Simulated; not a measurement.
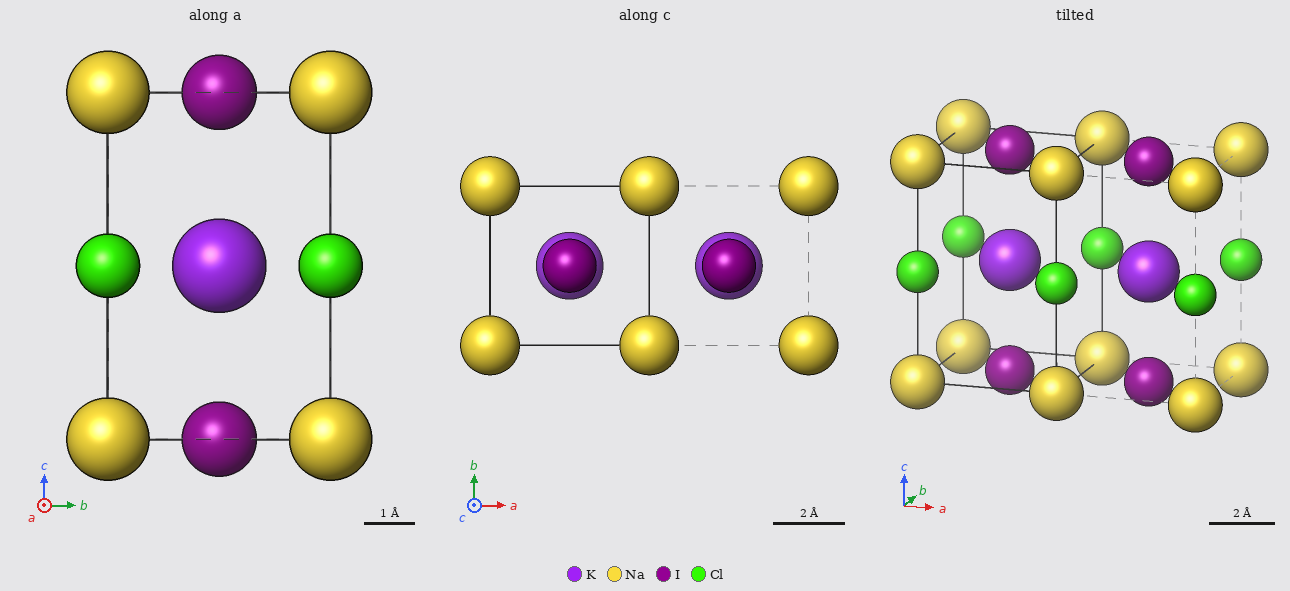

Spheres-only representation of a periodic structure, projected along the a axis, along the c axis and slightly off an axis. A block of 2×1×1 cells is shown, with one conventional unit cell in solid outline. Cell: a = 4.510 Å, b = 4.510 Å, c = 7.024 Å, α = 90.00°, β = 90.00°, γ = 90.00°.

Its composition is KNaICl. Space group P4/mmm (No. 123), lattice primitive tetragonal. Counting shared atoms by their share gives 1 K, 1 Na, 1 I, 1 Cl, or 4 atoms. K bonds to four Cl and two I in a distorted octahedral arrangement (about 3.2 Å to Cl, 3.5 Å to I). Around each Na lie four I in a square planar arrangement at about 3.2 Å. Each I atom has four Na and two K in a distorted octahedral arrangement (about 3.2 Å to Na, 3.5 Å to K) around it. The Cl atoms are each bonded to four K in a square planar arrangement at about 3.2 Å.

The cell started as a structure listed in the Materials Project. The cell was then strained or its atoms displaced on purpose. A calculation with the program used it as input.

Time and hardware: the LDA single point behind this (4 atoms in its input) needed 8.5 s on one thread (processor not recorded). The program was a development build.
